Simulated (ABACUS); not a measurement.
# Au: geometry relaxation (part 1 of 2)

System: Au (1 atom in the cell).
Method: Kohn-Sham DFT of a periodic cell, TM, SG15 ONCV 1.2 PBE, no spin polarisation (ABACUS 3.10.1).

The structure derives from an entry of the Crystallography Open Database.

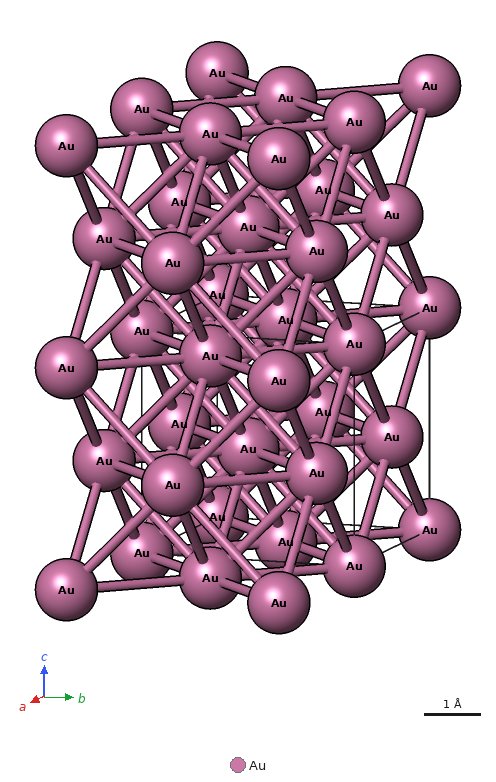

The structure as given in the input (ball-and-stick view of the cell 4 times as large as that of the calculation, set on its symmetry axes, repeated 2 × 1 × 2, seen slightly off an axis).

Input
```python
"""ABACUS run from a structure file: ASE reads it, the script writes STRU, KPT and INPUT."""
import re
import subprocess
import spglib
from ase import Atoms
from ase.io import read
from ase.units import Bohr

atoms = read("Au.cif")
cell, frac, numbers = spglib.standardize_cell((atoms.cell[:], atoms.get_scaled_positions(), atoms.numbers), to_primitive=True, symprec=1e-4)
atoms = Atoms(numbers=numbers, cell=cell, scaled_positions=frac, pbc=True)  # the primitive cell
atoms = atoms[(-atoms.numbers).argsort(kind="stable")]  # ABACUS lists atoms element by element
pseudo = {'Au': 'Au_ONCV_PBE-1.2.upf'}
orbital = {}
magmoms = None
kmesh = [7, 7, 7]
params = {
    'suffix': 'Au',
    'calculation': 'cell-relax',
    'basis_type': 'pw',
    'pseudo_dir': './',
    'symmetry': 1,
    'dft_functional': 'MGGA_X_TM+MGGA_C_TM',
    'ecutwfc': 88,
    'pseudo_rcut': 10,
    'nspin': 1,
    'nbands': 14,
    'ks_solver': 'dav',
    'smearing_method': 'fd',
    'smearing_sigma': 0.00367493,
    'scf_thr': 1e-08,
    'scf_nmax': 100,
    'mixing_type': 'broyden',
    'mixing_beta': 0.7,
    'cal_force': 1,
    'cal_stress': 1,
    'mixing_tau': 1,
    'relax_nmax': 60,
    'force_thr_ev': 0.005,
    'relax_method': 'cg',
    'out_stru': 1,
    'stress_thr': 1,
    'kpar': 4,
}

symbols = atoms.get_chemical_symbols()
elements = list(dict.fromkeys(symbols))
lines = ["ATOMIC_SPECIES"] + [f"{e} {atoms.get_masses()[symbols.index(e)]:.4f} {pseudo[e]}" for e in elements]
if orbital:
    lines += ["", "NUMERICAL_ORBITAL"] + [orbital[e] for e in elements]
lines += ["", "LATTICE_CONSTANT", f"{1 / Bohr:.10f}", "", "LATTICE_VECTORS"]
lines += [" ".join(f"{x:.10f}" for x in v) for v in atoms.cell]
lines += ["", "ATOMIC_POSITIONS", "Direct"]
for e in elements:
    lines += ["", e, "0.0", str(symbols.count(e))]
    for i, p in enumerate(atoms.get_scaled_positions(wrap=False)):
        if symbols[i] == e:
            mag = "" if magmoms is None else " mag " + " ".join(str(x) for x in (magmoms[i] if isinstance(magmoms[i], list) else [magmoms[i]]))
            lines.append(" ".join(f"{x:.10f}" for x in p) + " 1 1 1" + mag)
open("STRU", "w").write("\n".join(lines) + "\n")
open("KPT", "w").write("K_POINTS\n0\nGamma\n%d %d %d 0 0 0\n" % tuple(kmesh))
open("INPUT", "w").write("INPUT_PARAMETERS\n" + "".join(f"{k:<20s}{v}\n" for k, v in params.items()))

done = subprocess.run(['mpirun', '-np', '4', 'abacus'])
if done.returncode:
    raise SystemExit(done.returncode)
log = open("OUT.Au/running_cell-relax.log").read()
print("final energy (eV):", re.findall(r"FINAL_ETOT_IS (\S+)", log))
```

File Au.cif
```
data_Au
_cell_length_a 4.07000000
_cell_length_b 4.07000000
_cell_length_c 4.07000000
_cell_angle_alpha 90.00000000
_cell_angle_beta 90.00000000
_cell_angle_gamma 90.00000000
_space_group_name_H-M_alt 'Fm-3m'
_space_group_name_Hall '-F 4 2 3'
_space_group_IT_number 225
loop_
_space_group_symop_operation_xyz
'x,y,z'
'-x,-y,-z'
'-y,x,z'
'y,-x,-z'
'-x,-y,z'
'x,y,-z'
'y,-x,z'
'-y,x,-z'
'x,-y,-z'
'-x,y,z'
'-y,-x,-z'
'y,x,z'
'-x,y,-z'
'x,-y,z'
'y,x,-z'
'-y,-x,z'
'z,x,y'
'-z,-x,-y'
'z,-y,x'
'-z,y,-x'
'z,-x,-y'
'-z,x,y'
'z,y,-x'
'-z,-y,x'
'-z,x,-y'
'z,-x,y'
'-z,-y,-x'
'z,y,x'
'-z,-x,y'
'z,x,-y'
'-z,y,x'
'z,-y,-x'
'y,z,x'
'-y,-z,-x'
'x,z,-y'
'-x,-z,y'
'-y,z,-x'
'y,-z,x'
'-x,z,y'
'x,-z,-y'
'-y,-z,x'
'y,z,-x'
'-x,-z,-y'
'x,z,y'
'y,-z,-x'
'-y,z,x'
'x,-z,y'
'-x,z,-y'
'x,y+1/2,z+1/2'
'-x,-y+1/2,-z+1/2'
'-y,x+1/2,z+1/2'
'y,-x+1/2,-z+1/2'
'-x,-y+1/2,z+1/2'
'x,y+1/2,-z+1/2'
'y,-x+1/2,z+1/2'
'-y,x+1/2,-z+1/2'
'x,-y+1/2,-z+1/2'
'-x,y+1/2,z+1/2'
'-y,-x+1/2,-z+1/2'
'y,x+1/2,z+1/2'
'-x,y+1/2,-z+1/2'
'x,-y+1/2,z+1/2'
'y,x+1/2,-z+1/2'
'-y,-x+1/2,z+1/2'
'z,x+1/2,y+1/2'
'-z,-x+1/2,-y+1/2'
'z,-y+1/2,x+1/2'
'-z,y+1/2,-x+1/2'
'z,-x+1/2,-y+1/2'
'-z,x+1/2,y+1/2'
'z,y+1/2,-x+1/2'
'-z,-y+1/2,x+1/2'
'-z,x+1/2,-y+1/2'
'z,-x+1/2,y+1/2'
'-z,-y+1/2,-x+1/2'
'z,y+1/2,x+1/2'
'-z,-x+1/2,y+1/2'
'z,x+1/2,-y+1/2'
'-z,y+1/2,x+1/2'
'z,-y+1/2,-x+1/2'
'y,z+1/2,x+1/2'
'-y,-z+1/2,-x+1/2'
'x,z+1/2,-y+1/2'
'-x,-z+1/2,y+1/2'
'-y,z+1/2,-x+1/2'
'y,-z+1/2,x+1/2'
'-x,z+1/2,y+1/2'
'x,-z+1/2,-y+1/2'
'-y,-z+1/2,x+1/2'
'y,z+1/2,-x+1/2'
'-x,-z+1/2,-y+1/2'
'x,z+1/2,y+1/2'
'y,-z+1/2,-x+1/2'
'-y,z+1/2,x+1/2'
'x,-z+1/2,y+1/2'
'-x,z+1/2,-y+1/2'
'x+1/2,y,z+1/2'
'-x+1/2,-y,-z+1/2'
'-y+1/2,x,z+1/2'
'y+1/2,-x,-z+1/2'
'-x+1/2,-y,z+1/2'
'x+1/2,y,-z+1/2'
'y+1/2,-x,z+1/2'
'-y+1/2,x,-z+1/2'
'x+1/2,-y,-z+1/2'
'-x+1/2,y,z+1/2'
'-y+1/2,-x,-z+1/2'
'y+1/2,x,z+1/2'
'-x+1/2,y,-z+1/2'
'x+1/2,-y,z+1/2'
'y+1/2,x,-z+1/2'
'-y+1/2,-x,z+1/2'
'z+1/2,x,y+1/2'
'-z+1/2,-x,-y+1/2'
'z+1/2,-y,x+1/2'
'-z+1/2,y,-x+1/2'
'z+1/2,-x,-y+1/2'
'-z+1/2,x,y+1/2'
'z+1/2,y,-x+1/2'
'-z+1/2,-y,x+1/2'
'-z+1/2,x,-y+1/2'
'z+1/2,-x,y+1/2'
'-z+1/2,-y,-x+1/2'
'z+1/2,y,x+1/2'
'-z+1/2,-x,y+1/2'
'z+1/2,x,-y+1/2'
'-z+1/2,y,x+1/2'
'z+1/2,-y,-x+1/2'
'y+1/2,z,x+1/2'
'-y+1/2,-z,-x+1/2'
'x+1/2,z,-y+1/2'
'-x+1/2,-z,y+1/2'
'-y+1/2,z,-x+1/2'
'y+1/2,-z,x+1/2'
'-x+1/2,z,y+1/2'
'x+1/2,-z,-y+1/2'
'-y+1/2,-z,x+1/2'
'y+1/2,z,-x+1/2'
'-x+1/2,-z,-y+1/2'
'x+1/2,z,y+1/2'
'y+1/2,-z,-x+1/2'
'-y+1/2,z,x+1/2'
'x+1/2,-z,y+1/2'
'-x+1/2,z,-y+1/2'
'x+1/2,y+1/2,z'
'-x+1/2,-y+1/2,-z'
'-y+1/2,x+1/2,z'
'y+1/2,-x+1/2,-z'
'-x+1/2,-y+1/2,z'
'x+1/2,y+1/2,-z'
'y+1/2,-x+1/2,z'
'-y+1/2,x+1/2,-z'
'x+1/2,-y+1/2,-z'
'-x+1/2,y+1/2,z'
'-y+1/2,-x+1/2,-z'
'y+1/2,x+1/2,z'
'-x+1/2,y+1/2,-z'
'x+1/2,-y+1/2,z'
'y+1/2,x+1/2,-z'
'-y+1/2,-x+1/2,z'
'z+1/2,x+1/2,y'
'-z+1/2,-x+1/2,-y'
'z+1/2,-y+1/2,x'
'-z+1/2,y+1/2,-x'
'z+1/2,-x+1/2,-y'
'-z+1/2,x+1/2,y'
'z+1/2,y+1/2,-x'
'-z+1/2,-y+1/2,x'
'-z+1/2,x+1/2,-y'
'z+1/2,-x+1/2,y'
'-z+1/2,-y+1/2,-x'
'z+1/2,y+1/2,x'
'-z+1/2,-x+1/2,y'
'z+1/2,x+1/2,-y'
'-z+1/2,y+1/2,x'
'z+1/2,-y+1/2,-x'
'y+1/2,z+1/2,x'
'-y+1/2,-z+1/2,-x'
'x+1/2,z+1/2,-y'
'-x+1/2,-z+1/2,y'
'-y+1/2,z+1/2,-x'
'y+1/2,-z+1/2,x'
'-x+1/2,z+1/2,y'
'x+1/2,-z+1/2,-y'
'-y+1/2,-z+1/2,x'
'y+1/2,z+1/2,-x'
'-x+1/2,-z+1/2,-y'
'x+1/2,z+1/2,y'
'y+1/2,-z+1/2,-x'
'-y+1/2,z+1/2,x'
'x+1/2,-z+1/2,y'
'-x+1/2,z+1/2,-y'
loop_
_atom_site_label
_atom_site_type_symbol
_atom_site_symmetry_multiplicity
_atom_site_Wyckoff_symbol
_atom_site_fract_x
_atom_site_fract_y
_atom_site_fract_z
_atom_site_occupancy
Au1 Au 4 a 0.0000000000 0.0000000000 0.0000000000 1
```

File INPUT
```
INPUT_PARAMETERS
suffix              Au
calculation         cell-relax
basis_type          pw
pseudo_dir          ./
symmetry            1
dft_functional      MGGA_X_TM+MGGA_C_TM
ecutwfc             88
pseudo_rcut         10
nspin               1
nbands              14
ks_solver           dav
smearing_method     fd
smearing_sigma      0.00367493
scf_thr             1e-08
scf_nmax            100
mixing_type         broyden
mixing_beta         0.7
cal_force           1
cal_stress          1
mixing_tau          1
relax_nmax          60
force_thr_ev        0.005
relax_method        cg
out_stru            1
stress_thr          1
kpar                4
```

File STRU
```
ATOMIC_SPECIES
Au 196.9666 Au_ONCV_PBE-1.2.upf

LATTICE_CONSTANT
1.8897261258

LATTICE_VECTORS
0.0000000000 2.0350000000 2.0350000000
2.0350000000 0.0000000000 2.0350000000
2.0350000000 2.0350000000 0.0000000000

ATOMIC_POSITIONS
Direct

Au
0.0
1
0.0000000000 0.0000000000 -0.0000000000 1 1 1
```

File KPT
```
K_POINTS
0
Gamma
7 7 7 0 0 0
```

Run as:
```bash
OMP_NUM_THREADS=1 python run_abacus.py > log
```

Log
```
ABACUS v3.10.1

               Atomic-orbital Based Ab-initio Computation at UStc

 ------------------------------------------------------------------------------------

 READING GENERAL INFORMATION
                           global_out_dir = OUT.Au/
                           global_in_card = INPUT
                               pseudo_dir = ./
                              orbital_dir =
                                    DSIZE = 4
                                    GSIZE = 1

 READING UNITCELL INFORMATION
                                    ntype = 1
                  lattice constant (Bohr) = 1.88973
              lattice constant (Angstrom) = 1

 READING ATOM TYPE 1
                               atom label = Au
                      L=0, number of zeta = 1
                      L=1, number of zeta = 1
                      L=2, number of zeta = 1
             number of atom for this type = 1

                        TOTAL ATOM NUMBER = 1
DIRECT COORDINATES
    atom                   x                   y                   z     mag                  vx                  vy                  vz
taud_Au1            0.0000000000        0.0000000000        0.0000000000  0.0000        0.0000000000        0.0000000000        0.0000000000

                          Volume (Bohr^3) = 113.742
                             Volume (A^3) = 16.8548

 Lattice vectors: (Cartesian coordinate: in unit of a_0)
                   +0              +2.035              +2.035
               +2.035                  +0              +2.035
               +2.035              +2.035                  +0
 Reciprocal vectors: (Cartesian coordinate: in unit of 2 pi/a_0)
              -0.2457             +0.2457             +0.2457
              +0.2457             -0.2457             +0.2457
              +0.2457             +0.2457             -0.2457
 The esolver type has been set to : ksdft_pw

                PAO radial cut off (Bohr) = 10

 Read in pseudopotential file is Au_ONCV_PBE-1.2.upf
                     pseudopotential type = NC
          exchange-correlation functional = PBE
                 nonlocal core correction = 0
                        valence electrons = 19
                                     lmax = 3
                           number of zeta = 0
                     number of projectors = 8
                           L of projector = 0
                           L of projector = 0
                           L of projector = 1
                           L of projector = 1
                           L of projector = 2
                           L of projector = 2
                           L of projector = 3
                           L of projector = 3
 XC functional updated to : MGGA_X_TM+MGGA_C_TM
          exchange-correlation functional = MGGA_X_TM+MGGA_C_TM
     initial pseudo atomic orbital number = 0

 SETUP THE ELECTRONS NUMBER
            electron number of element Au = 19
      total electron number of element Au = 19
            AUTOSET number of electrons:  = 19
                           occupied bands = 10
                                   NBANDS = 14
                                   NLOCAL = 9

%%%%%%%%%%%%%%%%%%%%%%%%%%%%%%%%%%%%%%%%%%%%%%%%%%%%%%%%%%%%%%%%%%%%%%%%%%%%%%%%%%%%%%%%%%%%%%%%%%%%%%%%%%
 Warning: the number of valence electrons in pseudopotential > 11 for Au: [Xe] 4f14 5d10 6s1
 Pseudopotentials with additional electrons can yield (more) accurate outcomes, but may be less efficient.
 If you're confident that your chosen pseudopotential is appropriate, you can safely ignore this warning.
%%%%%%%%%%%%%%%%%%%%%%%%%%%%%%%%%%%%%%%%%%%%%%%%%%%%%%%%%%%%%%%%%%%%%%%%%%%%%%%%%%%%%%%%%%%%%%%%%%%%%%%%%%

 SETUP THE PLANE WAVE BASIS
 energy cutoff for charge/potential (unit:Ry) = 352
            fft grid for charge/potential = [ 36, 36, 36 ]
                        fft grid division = [ 1, 1, 1 ]
        big fft grid for charge/potential = [ 36, 36, 36 ]
                                     nbxx = 46656
                                     nrxx = 46656

 SETUP PLANE WAVES FOR CHARGE/POTENTIAL
                    number of plane waves = 12627
                         number of sticks = 721

 PARALLEL PW FOR CHARGE/POTENTIAL
     PROC   COLUMNS(POT)             PW
        1            721          12627
 --------------- sum -------------------
        1            721          12627
                            number of |g| = 177
                                  max |g| = 31.6332
                                  min |g| = 0

----------- Double Check Mixing Parameters Begin ------------
mixing_type: broyden
mixing_beta: 0.7
mixing_gg0: 1
mixing_gg0_min: 0.1
mixing_ndim: 8
----------- Double Check Mixing Parameters End ------------

 LATTICE VECTORS: (CARTESIAN COORDINATE: IN UNIT OF A0)
                   +0              +2.035              +2.035
               +2.035                  +0              +2.035
               +2.035              +2.035                  +0
                       right hand lattice = 1
                                   NORM_A = 2.87792
                                   NORM_B = 2.87792
                                   NORM_C = 2.87792
                           ALPHA (DEGREE) = 60
                           BETA  (DEGREE) = 60
                           GAMMA (DEGREE) = 60

 The lattice vectors have been changed (STRU_SIMPLE.cif)

(for optimal symmetric configuration:)
                             BRAVAIS TYPE = 3
                     BRAVAIS LATTICE NAME = 03. Cubic F (face-centered)
                                    ibrav = 3
                                    IBRAV = 3
                                  BRAVAIS = FACE CENTERED CUBIC
                       LATTICE CONSTANT A = 4.07
Original cell was already a primitive cell.
                        ROTATION MATRICES = 48
              PURE POINT GROUP OPERATIONS = 48
                   SPACE GROUP OPERATIONS = 48
                              POINT GROUP = O_h
               POINT GROUP IN SPACE GROUP = O_h

 SETUP K-POINTS
                                    nspin = 1
                   Input type of k points = Monkhorst-Pack(Gamma)
                                   nkstot = 343
                       right hand lattice = 1
(for reciprocal lattice: )
                             BRAVAIS TYPE = 2
                     BRAVAIS LATTICE NAME = 02. Cubic I (body-centered)
                                    ibrav = 2
                       right hand lattice = 1
(for k-lattice: )
                             BRAVAIS TYPE = 2
                     BRAVAIS LATTICE NAME = 02. Cubic I (body-centered)
                                    ibrav = 2
                       right hand lattice = 1
                        ROTATION MATRICES = 48
                               nkstot_ibz = 20
K-POINTS REDUCTION ACCORDING TO SYMMETRY
     IBZ    DIRECT_X    DIRECT_Y    DIRECT_Z  WEIGHT  ibz2bz
       1  0.00000000  0.00000000  0.00000000  0.0029       0
       2  0.14285714  0.14285714  0.14285714  0.0233       1
       3  0.28571429  0.28571429  0.28571429  0.0233       2
       4  0.42857143  0.42857143  0.42857143  0.0233       3
       5  0.14285714  0.14285714  0.00000000  0.0175       8
       6  0.28571429  0.14285714  0.28571429  0.0700       9
       7  0.42857143  0.28571429  0.42857143  0.0700      10
       8 -0.42857143  0.42857143  0.42857143  0.0700      11
       9  0.42857143  0.28571429  0.28571429  0.0700      12
      10  0.28571429  0.14285714  0.14285714  0.0350      13
      11  0.28571429  0.28571429  0.00000000  0.0175      16
      12  0.42857143  0.42857143  0.14285714  0.0700      17
      13 -0.28571429  0.42857143  0.42857143  0.0700      18
      14 -0.42857143  0.28571429  0.28571429  0.0350      19
      15  0.42857143  0.42857143  0.00000000  0.0175      24
      16 -0.14285714  0.42857143  0.42857143  0.0350      25
      17  0.42857143  0.28571429  0.14285714  0.0700      66
      18 -0.42857143  0.42857143  0.28571429  0.1399      67
      19 -0.42857143  0.42857143  0.14285714  0.0700      74
      20 -0.28571429  0.42857143  0.28571429  0.0700      75

                               nkstot now = 20
[... K-POINTS DIRECT COORDINATES: 20 rows ...]

           k-point number in this process = 5
       minimum distributed K point number = 5
[... stars of the k points ...]

[... K-POINTS CARTESIAN COORDINATES: 5 rows ...]

[... K-POINTS DIRECT COORDINATES: 5 rows ...]

 SETUP PLANE WAVES FOR WAVE FUNCTIONS
     energy cutoff for wavefunc (unit:Ry) = 88
              fft grid for wave functions = [ 36, 36, 36 ]
                    number of plane waves = 1917
                         number of sticks = 199

 PARALLEL PW FOR WAVE FUNCTIONS
     PROC   COLUMNS(POT)             PW
        1            199           1917
 --------------- sum -------------------
        1            199           1917

 SETUP NONLOCAL PSEUDOPOTENTIALS IN PLANE WAVE BASIS
 Au non-local projectors:
 projector 1 L=0
 projector 2 L=0
 projector 3 L=1
 projector 4 L=1
 projector 5 L=2
 projector 6 L=2
 projector 7 L=3
 projector 8 L=3
      TOTAL NUMBER OF NONLOCAL PROJECTORS = 32
```
